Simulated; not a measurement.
# BSiH7O2: geometry relaxation (part 1 of 2)

- system: BSiH7O2
- method: RKS PBE0-D4/def2-TZVP

The geometry is a transition state displaced along its imaginary mode. The reaction was set up to form B1–O6 and O2–H5 and to break B1–O2 and H5–O6 (atoms counted from 1 in the order of the input); sticks are drawn by distance alone. Figures and captions count atoms from 1; the log counts them from 0 in places.

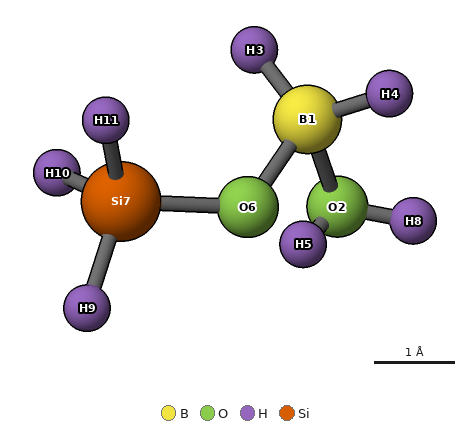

Figure 1. The structure as given in the input (ball-and-stick view, seen at a tilt; atoms are numbered from 1 in the order of the input).

### Input
```yaml
crystal:
  periodic: [false, false, false]
  atoms:
    - {symbol: B, position_ang: [-0.156126, 0.864771, -0.731781]}
    - {symbol: O, position_ang: [1.484086, 0.935232, -0.688470]}
    - {symbol: H, position_ang: [-0.488690, 0.186745, -1.668993]}
    - {symbol: H, position_ang: [-0.578074, 1.999656, -0.683962]}
    - {symbol: H, position_ang: [1.288379, 0.584006, 0.071636]}
    - {symbol: O, position_ang: [-0.067317, 0.171068, 0.577894]}
    - {symbol: Si, position_ang: [-0.679942, -1.315228, 0.865284]}
    - {symbol: H, position_ang: [1.786798, 1.852196, -0.621503]}
    - {symbol: H, position_ang: [-0.246306, -1.746452, 2.220567]}
    - {symbol: H, position_ang: [-0.184475, -2.300906, -0.138558]}
    - {symbol: H, position_ang: [-2.158334, -1.231188, 0.797784]}
basis:
  gaussian: {orbitals: def2-TZVP}
hamiltonian: {xc: pbe0, dispersion: d4}
relax: {f_tol: 0.005, max_steps: 200}
```

Machine: 4 threads of Intel Xeon, 31 GiB of memory available, shared host.

Run as:
```bash
dft run in.yaml --threads 4 --pin off --events-out ev --progress --plain --max-ram 9574MiB
```

### The program's output
```
Functional definition: PBE0
  name "PBE0"
  cite "Adamo & Barone, J. Chem. Phys. 110, 6158 (1999) doi:10.1063/1.478522"
  cite "Perdew, Burke & Ernzerhof, Phys. Rev. Lett. 77, 3865 (1996) doi:10.1103/PhysRevLett.77.3865"
  parent pbe
  parameter a = 0.25
  parameter kappa = 0.804
  parameter beta = 0.06672455060314922
  exchange = (1 - a)*pbe_x(kappa = kappa, mu = beta*pi^2/3) + a*exact_x
  correlation = pbe_c(beta = beta)
1047 factors; their error is unknown
mean field evaluation 1: about -12749.8584 eV, gradient 6.3e1 eV
mean field evaluation 2: about -12740.6142 eV, gradient 9.5e1 eV
mean field evaluation 4: about -12756.1570 eV, gradient 5.5e0 eV
mean field evaluation 8: about -12756.2035 eV, gradient 3.5e-2 eV
mean field evaluation 16: about -12756.2419 eV, gradient 1.1e-5 eV
mean field -12756.24189558 eV, -468.7832431711 hartree, gradient 1.1e-5 eV, S^2 0.000000; 0 other end points of the search recorded, 0 dependent functions left out
the calculation of the forces begins
reference -12756.24192867 eV, -468.7832443875 hartree; 21, 21 occupied and 151, 151 virtual orbitals, 1047 factors
relax step   1: F+E_penalty+E_count = -12756.39567366 eV  Δ(F+E_penalty+E_count) = +0.000e0 eV  max|allowed force component| = 8.990e0 eV/Å  Δτ_max = 0.0000 Å  (26 SCF iters, accepted)
these checks for a lower state are left out or cut short: starts, cluster_reference, orbital_swaps, neighbouring_geometries, increment
1047 factors; their error is unknown
mean field -12756.96726180 eV, -468.8098998883 hartree, gradient 1.8e-5 eV, S^2 0.000000; 0 other end points of the search recorded, 0 dependent functions left out
[... from here on the field's lines of each further geometry are left out, up to the last ...]
relax step   2: F+E_penalty+E_count = -12757.11914644 eV  Δ(F+E_penalty+E_count) = -7.235e-1 eV  max|allowed force component| = 1.492e0 eV/Å  Δτ_max = 0.1110 Å  (30 SCF iters, accepted)
relax step   3: F+E_penalty+E_count = -12757.22239298 eV  Δ(F+E_penalty+E_count) = -1.032e-1 eV  max|allowed force component| = 6.111e-1 eV/Å  Δτ_max = 0.1030 Å  (30 SCF iters, accepted)
relax step   4: F+E_penalty+E_count = -12757.27591867 eV  Δ(F+E_penalty+E_count) = -5.353e-2 eV  max|allowed force component| = 7.409e-1 eV/Å  Δτ_max = 0.1773 Å  (30 SCF iters, accepted)
relax step   5: F+E_penalty+E_count = -12757.32732095 eV  Δ(F+E_penalty+E_count) = -5.140e-2 eV  max|allowed force component| = 1.061e0 eV/Å  Δτ_max = 0.0860 Å  (31 SCF iters, accepted)
relax step   6: F+E_penalty+E_count = -12757.35587213 eV  Δ(F+E_penalty+E_count) = -2.855e-2 eV  max|allowed force component| = 3.890e-1 eV/Å  Δτ_max = 0.2000 Å  (29 SCF iters, accepted)
relax step   7: F+E_penalty+E_count = -12757.29446333 eV  Δ(F+E_penalty+E_count) = +6.141e-2 eV  max|allowed force component| = 9.190e-1 eV/Å  Δτ_max = 0.2000 Å  (36 SCF iters, rejected (line search))
relax step   8: F+E_penalty+E_count = -12757.37282228 eV  Δ(F+E_penalty+E_count) = -1.695e-2 eV  max|allowed force component| = 1.061e-1 eV/Å  Δτ_max = 0.0667 Å  (31 SCF iters, accepted)
relax step   9: F+E_penalty+E_count = -12757.37500157 eV  Δ(F+E_penalty+E_count) = -2.179e-3 eV  max|allowed force component| = 5.527e-2 eV/Å  Δτ_max = 0.0381 Å  (30 SCF iters, accepted)
relax step  10: F+E_penalty+E_count = -12757.37573998 eV  Δ(F+E_penalty+E_count) = -7.384e-4 eV  max|allowed force component| = 2.898e-2 eV/Å  Δτ_max = 0.0444 Å  (30 SCF iters, accepted)
relax step  11: F+E_penalty+E_count = -12757.37630223 eV  Δ(F+E_penalty+E_count) = -5.622e-4 eV  max|allowed force component| = 3.500e-2 eV/Å  Δτ_max = 0.0551 Å  (29 SCF iters, accepted)
relax step  12: F+E_penalty+E_count = -12757.37631459 eV  Δ(F+E_penalty+E_count) = -1.236e-5 eV  max|allowed force component| = 1.117e-1 eV/Å  Δτ_max = 0.0312 Å  (31 SCF iters, accepted)
relax step  13: F+E_penalty+E_count = -12757.37660071 eV  Δ(F+E_penalty+E_count) = -2.861e-4 eV  max|allowed force component| = 3.330e-2 eV/Å  Δτ_max = 0.0075 Å  (32 SCF iters, accepted)
relax step  14: F+E_penalty+E_count = -12757.37690063 eV  Δ(F+E_penalty+E_count) = -2.999e-4 eV  max|allowed force component| = 1.205e-2 eV/Å  Δτ_max = 0.0273 Å  (30 SCF iters, accepted)
relax step  15: F+E_penalty+E_count = -12757.37636750 eV  Δ(F+E_penalty+E_count) = +5.331e-4 eV  max|allowed force component| = 2.017e-1 eV/Å  Δτ_max = 0.0842 Å  (29 SCF iters, rejected (line search))
relax step  16: F+E_penalty+E_count = -12757.37676942 eV  Δ(F+E_penalty+E_count) = +1.312e-4 eV  max|allowed force component| = 5.042e-2 eV/Å  Δτ_max = 0.0244 Å  (31 SCF iters, rejected (line search))
relax step  17: F+E_penalty+E_count = -12757.37700045 eV  Δ(F+E_penalty+E_count) = -9.982e-5 eV  max|allowed force component| = 1.163e-2 eV/Å  Δτ_max = 0.0120 Å  (32 SCF iters, accepted)
relax step  18: F+E_penalty+E_count = -12757.37665911 eV  Δ(F+E_penalty+E_count) = +3.413e-4 eV  max|allowed force component| = 1.694e-1 eV/Å  Δτ_max = 0.0737 Å  (30 SCF iters, rejected (line search))
relax step  19: F+E_penalty+E_count = -12757.37630962 eV  Δ(F+E_penalty+E_count) = +6.908e-4 eV  max|allowed force component| = 1.149e-1 eV/Å  Δτ_max = 0.0235 Å  (31 SCF iters, rejected (line search))
relax step  20: F+E_penalty+E_count = -12757.37708963 eV  Δ(F+E_penalty+E_count) = -8.919e-5 eV  max|allowed force component| = 8.480e-3 eV/Å  Δτ_max = 0.0117 Å  (32 SCF iters, accepted)
relax step  21: F+E_penalty+E_count = -12757.37725426 eV  Δ(F+E_penalty+E_count) = -1.646e-4 eV  max|allowed force component| = 7.095e-2 eV/Å  Δτ_max = 0.0488 Å  (30 SCF iters, accepted)
relax step  22: F+E_penalty+E_count = -12757.37733821 eV  Δ(F+E_penalty+E_count) = -8.395e-5 eV  max|allowed force component| = 2.760e-2 eV/Å  Δτ_max = 0.0031 Å  (33 SCF iters, accepted)
relax step  23: F+E_penalty+E_count = -12757.37738141 eV  Δ(F+E_penalty+E_count) = -4.320e-5 eV  max|allowed force component| = 1.155e-2 eV/Å  Δτ_max = 0.0085 Å  (31 SCF iters, accepted)
relax step  24: F+E_penalty+E_count = -12757.37742448 eV  Δ(F+E_penalty+E_count) = -4.307e-5 eV  max|allowed force component| = 1.299e-2 eV/Å  Δτ_max = 0.0179 Å  (30 SCF iters, accepted)
relax step  25: F+E_penalty+E_count = -12757.37744951 eV  Δ(F+E_penalty+E_count) = -2.503e-5 eV  max|allowed force component| = 2.521e-2 eV/Å  Δτ_max = 0.0254 Å  (30 SCF iters, accepted)
relax step  26: F+E_penalty+E_count = -12757.37746588 eV  Δ(F+E_penalty+E_count) = -1.637e-5 eV  max|allowed force component| = 1.678e-2 eV/Å  Δτ_max = 0.0033 Å  (33 SCF iters, accepted)
relax step  27: F+E_penalty+E_count = -12757.37747265 eV  Δ(F+E_penalty+E_count) = -6.769e-6 eV  max|allowed force component| = 7.059e-3 eV/Å  Δτ_max = 0.0056 Å  (31 SCF iters, accepted)
the calculation of the forces begins
reference -12757.22909176 eV, -468.8195219619 hartree; 21, 21 occupied and 151, 151 virtual orbitals, 1047 factors
relax step  28: F+E_penalty+E_count = -12757.37748082 eV  Δ(F+E_penalty+E_count) = -8.169e-6 eV  max|allowed force component| = 3.908e-3 eV/Å  Δτ_max = 0.0041 Å  (32 SCF iters, accepted)
1047 factors; their error is unknown
mean field evaluation 224: about -12757.2291 eV, gradient 6.0e-5 eV
```

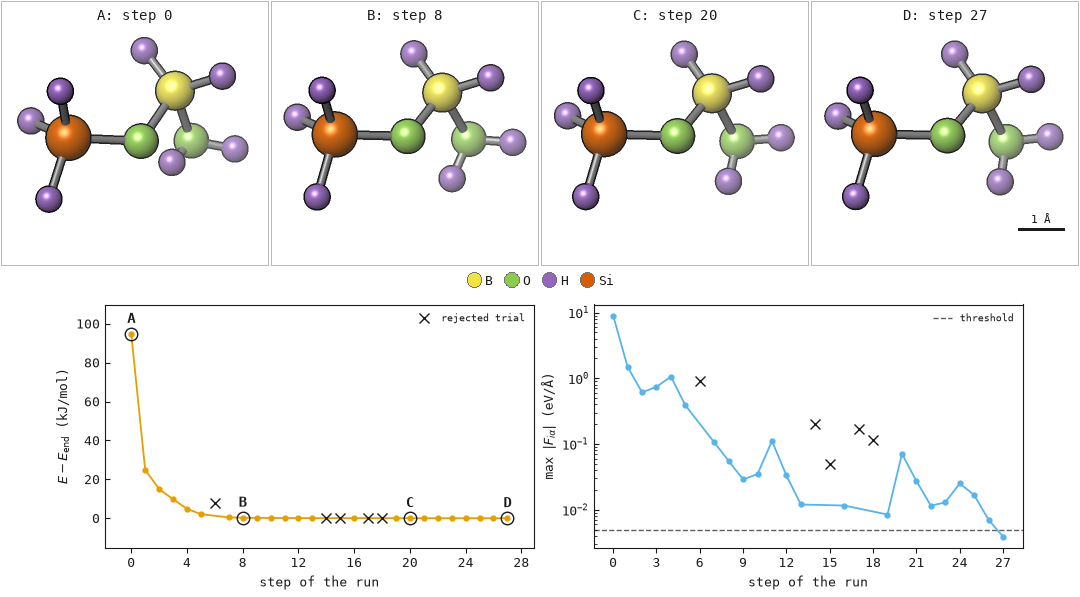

Figure 2. Frames of the relaxation (ball-and-stick view, seen at a tilt) above the curves, on which the letters mark them (the first geometry is step 0 here and step 1 in the log).

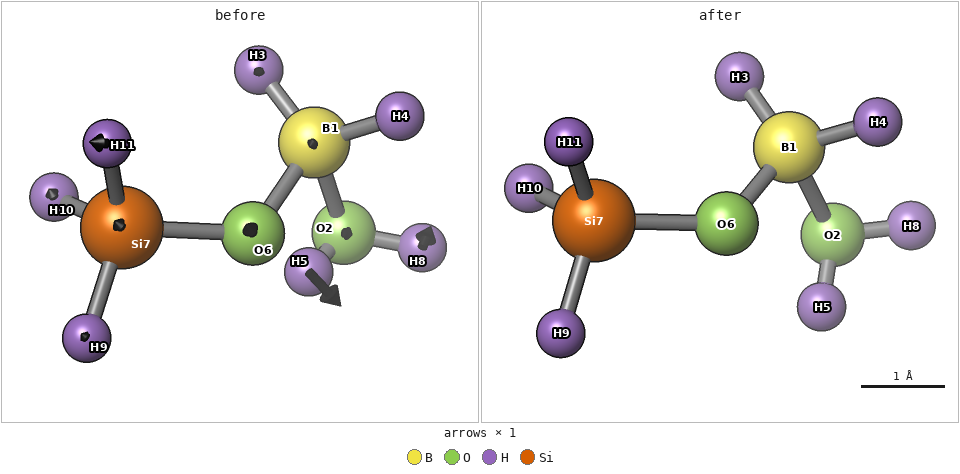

Figure 3. Before (left) and after (right) the relaxation, at one scale (ball-and-stick view, seen at a tilt). The black arrows give the displacements, at true length. After 27 geometry steps the energy has fallen by 94.7 kJ/mol. Largest force component: 9 eV/Å at the start, 0.0039 eV/Å at the end. The line search rejected the trial steps at points 6, 14, 15, 17, 18 (counted from 0) and went back. The largest move after the best rigid fit is that of H5, 0.63 Å. Largest moves by element: H 0.63 Å, O 0.21 Å, Si 0.16 Å, B 0.11 Å. Among the contacts that change: B1–O2 1.642 → 1.769 Å, O2–H5 0.860 → 0.967 Å, B1–O6 1.485 → 1.413 Å, Si7–H11 1.482 → 1.487 Å. Among the angles that change: B1–O2–H5 77.2° → 101.1°, O2–B1–O6 86.4° → 99.6°, O2–B1–H4 107.9° → 100.2°. (Atoms are counted from 1 in the order of the input.)

```
mean field -12757.22905828 eV, -468.8195207314 hartree, gradient 8.8e-5 eV, S^2 0.000000; 1 other end points of the search recorded, 0 dependent functions left out
the calculation of the forces begins
reference -12757.22909176 eV, -468.8195219619 hartree; 21, 21 occupied and 151, 151 virtual orbitals, 1047 factors
Total energy: -12757.37751430 eV, -468.8249763893 hartree
Atom 0 at    -0.177355     0.814326    -0.638478 Å, force    -0.000666    -0.001123    -0.000416 eV/Å
Atom 1 at     1.576660     1.020986    -0.729966 Å, force     0.001960     0.003909     0.001574 eV/Å
Atom 2 at    -0.402214     0.186823    -1.645204 Å, force    -0.001546    -0.000089     0.000010 eV/Å
Atom 3 at    -0.529188     1.973141    -0.618510 Å, force     0.000563    -0.000240    -0.000050 eV/Å
Atom 4 at     1.828744     0.888852     0.194540 Å, force     0.000617     0.000978    -0.002487 eV/Å
Atom 5 at    -0.269572     0.129687     0.594707 Å, force    -0.000636     0.000089     0.000659 eV/Å
Atom 6 at    -0.825246    -1.384736     0.870660 Å, force     0.000356    -0.001003     0.000293 eV/Å
Atom 7 at     1.770919     1.938956    -0.951196 Å, force    -0.000132    -0.003255     0.001038 eV/Å
Atom 8 at    -0.319381    -1.812098     2.201003 Å, force    -0.000272     0.000475     0.000151 eV/Å
Atom 9 at    -0.341491    -2.337314    -0.166748 Å, force    -0.000114     0.000175    -0.000261 eV/Å
Atom 10 at    -2.311878    -1.418723     0.889090 Å, force    -0.000130     0.000085    -0.000511 eV/Å
Dipole moment:     0.675067     0.350851     0.061275 e Å
```

### Trajectory as extended XYZ (Å, eV, eV/Å), 28 frames, from step=1 to step=28
```
11
Properties=species:S:1:pos:R:3:forces:R:3 step=1 energy=-12756.39567
B    -0.1561    0.8648   -0.7318   -0.5144  -0.1705   0.2931
O     1.4841    0.9352   -0.6885    2.5366   4.4412  -8.9900
H    -0.4887    0.1867   -1.6690    0.0183  -0.0102   0.0224
H    -0.5781    1.9997   -0.6840    0.1060  -0.1306   0.0238
H     1.2884    0.5840    0.0716   -0.2598  -3.3807   8.2670
O    -0.0673    0.1711    0.5779   -1.5022  -0.0803   0.1738
Si   -0.6799   -1.3152    0.8653   -0.2281  -0.2106   0.0369
H     1.7868    1.8522   -0.6215   -0.0132  -0.3428   0.1260
H    -0.2463   -1.7465    2.2206   -0.0155   0.0358  -0.0240
H    -0.1845   -2.3009   -0.1386   -0.0361   0.0182   0.0348
H    -2.1583   -1.2312    0.7978   -0.0915  -0.1695   0.0361
11
Properties=species:S:1:pos:R:3:forces:R:3 step=2 energy=-12757.11915
B    -0.1324    0.8537   -0.7105   -0.5398  -0.0541   0.1763
O     1.5243    1.0092   -0.7607    0.0328   0.3794  -1.4918
H    -0.4677    0.1777   -1.6478    0.0598  -0.0213  -0.0214
H    -0.5670    1.9786   -0.6575    0.0304  -0.0197   0.0117
H     1.3791    0.6004    0.1035    0.8973  -0.2859   1.4261
O    -0.0899    0.1543    0.5931   -0.3296   0.2416  -0.3744
Si   -0.7250   -1.3310    0.8694   -0.0522  -0.2125   0.0434
H     1.8002    1.9300   -0.6970   -0.0444  -0.0721   0.2267
H    -0.2880   -1.7611    2.2226   -0.0210   0.0336   0.0049
H    -0.2245   -2.3190   -0.1272   -0.0293   0.0220  -0.0041
H    -2.2090   -1.2931    0.8120   -0.0040  -0.0111   0.0026
11
Properties=species:S:1:pos:R:3:forces:R:3 step=3 energy=-12757.22239
B    -0.1436    0.8477   -0.7009   -0.1266  -0.1464   0.2367
O     1.5234    1.0329   -0.7837   -0.1458  -0.4757   0.3021
H    -0.4563    0.1712   -1.6469   -0.0012   0.0117  -0.0228
H    -0.5807    1.9696   -0.6404   -0.0136   0.0184  -0.0076
H     1.4803    0.6021    0.1222    0.6111   0.4973  -0.4664
O    -0.0856    0.1429    0.5871   -0.3071   0.0846  -0.2444
Si   -0.7366   -1.3388    0.8692   -0.0360  -0.0367   0.0124
H     1.7822    1.9570   -0.7178    0.0056   0.0405   0.1848
H    -0.3143   -1.7537    2.2312    0.0079  -0.0009  -0.0065
H    -0.2475   -2.3294   -0.1286    0.0031  -0.0096   0.0122
H    -2.2213   -1.3016    0.8086    0.0026   0.0168  -0.0006
11
Properties=species:S:1:pos:R:3:forces:R:3 step=4 energy=-12757.27592
B    -0.1299    0.8076   -0.6664   -0.7409   0.4995  -0.7143
O     1.5435    1.0452   -0.7914    0.0667  -0.1951   0.5662
H    -0.4803    0.1514   -1.6197    0.2799  -0.0582  -0.0888
H    -0.6242    1.9111   -0.6283    0.2589   0.1917  -0.0624
H     1.6427    0.6730    0.1164    0.2758   0.0955  -0.4610
O    -0.1212    0.1470    0.5758    0.0631  -0.4818   0.7300
Si   -0.7605   -1.3331    0.8449   -0.0406  -0.2570   0.2732
H     1.7755    1.9771   -0.7163   -0.0805   0.1417  -0.1520
H    -0.3267   -1.7437    2.2077   -0.0199  -0.0068  -0.0264
H    -0.2758   -2.3506   -0.1322   -0.0196   0.0942  -0.0189
H    -2.2431   -1.2851    0.8095   -0.0428  -0.0237  -0.0456
11
Properties=species:S:1:pos:R:3:forces:R:3 step=5 energy=-12757.32732
B    -0.1449    0.8018   -0.6557   -0.4131   0.5026  -0.5588
O     1.5381    1.0616   -0.8015    0.3303  -0.2706   1.0611
H    -0.4445    0.1482   -1.6343    0.1259   0.0301   0.0857
H    -0.5988    1.9360   -0.6260    0.1651  -0.1496  -0.0131
H     1.7239    0.6990    0.1052   -0.0140   0.2409  -0.9199
O    -0.1337    0.1283    0.5858   -0.0154  -0.2656   0.3834
Si   -0.7796   -1.3497    0.8592   -0.0034  -0.1664   0.1684
H     1.7453    2.0024   -0.7414   -0.1050   0.0393  -0.1618
H    -0.3440   -1.7639    2.2198   -0.0278  -0.0047  -0.0211
H    -0.2991   -2.3608   -0.1255   -0.0095   0.0594  -0.0098
H    -2.2628   -1.3027    0.8143   -0.0331  -0.0154  -0.0140
11
Properties=species:S:1:pos:R:3:forces:R:3 step=6 energy=-12757.35587
B    -0.1703    0.8280   -0.6705   -0.0909  -0.3890   0.2583
O     1.5657    1.0597   -0.7691   -0.2004   0.2275  -0.3667
H    -0.4033    0.1692   -1.6593    0.0420   0.1157   0.0052
H    -0.5859    1.9689   -0.6379    0.1992  -0.0242  -0.0870
H     1.9131    0.6753    0.0450   -0.0727   0.0638   0.1252
O    -0.2385    0.1404    0.5726   -0.0699  -0.1739   0.0531
Si   -0.8101   -1.3670    0.8812   -0.0204   0.2759  -0.0998
H     1.6772    2.0163   -0.7305    0.1821  -0.0311   0.0929
H    -0.3409   -1.7609    2.2348   -0.0020   0.0054  -0.0011
H    -0.3093   -2.3508   -0.1170    0.0195  -0.0251  -0.0102
H    -2.2978   -1.3793    0.8506    0.0136  -0.0450   0.0301
11
Properties=species:S:1:pos:R:3:forces:R:3 step=7 energy=-12757.29446 accepted=F
B    -0.1993    0.7442   -0.6584    0.6698   0.5767   0.0786
O     1.6058    1.1920   -0.8239    0.0345  -0.1132  -0.0671
H    -0.3979    0.1711   -1.6950   -0.0537  -0.1358   0.0085
H    -0.5392    1.9078   -0.5856   -0.3193  -0.2081   0.1173
H     1.9699    0.7853   -0.0290    0.0148  -0.1216   0.0510
O    -0.1015   -0.0003    0.5348   -0.2381   0.7445  -0.3437
Si   -0.8581   -1.3875    0.8852    0.1713  -0.9190   0.2207
H     1.6890    2.1425   -0.6915   -0.0952  -0.0072  -0.0705
H    -0.4201   -1.7507    2.2554   -0.0530  -0.0383   0.0561
H    -0.4063   -2.4586   -0.0533   -0.1060   0.0263   0.0157
H    -2.3423   -1.3459    0.8612   -0.0250   0.1956  -0.0667
11
Properties=species:S:1:pos:R:3:forces:R:3 step=8 energy=-12757.37282
B    -0.1781    0.8107   -0.6687   -0.0492   0.0340   0.0084
O     1.5728    1.0984   -0.7915   -0.0530  -0.0328   0.1061
H    -0.3873    0.1607   -1.6639    0.0185   0.0016  -0.0006
H    -0.5673    1.9569   -0.6592    0.0103  -0.0039  -0.0144
H     1.8856    0.6747    0.0215    0.0060   0.0627  -0.0538
O    -0.2529    0.1335    0.5728    0.0966   0.0472  -0.0507
Si   -0.8221   -1.3675    0.8841   -0.0106  -0.0442   0.0015
H     1.7219    2.0469   -0.6917   -0.0230  -0.0887   0.0074
H    -0.3329   -1.7606    2.2311    0.0020   0.0032  -0.0015
H    -0.3314   -2.3531   -0.1196    0.0077   0.0057  -0.0026
H    -2.3083   -1.4007    0.8850   -0.0055   0.0154   0.0001
```

Timing: the PBE0-D4/def2-TZVP run behind this (11 atoms in its input) took 38 s of wall time on 4 threads of Intel Xeon Platinum 8488C. The machine was shared with other jobs. The program was a development build.
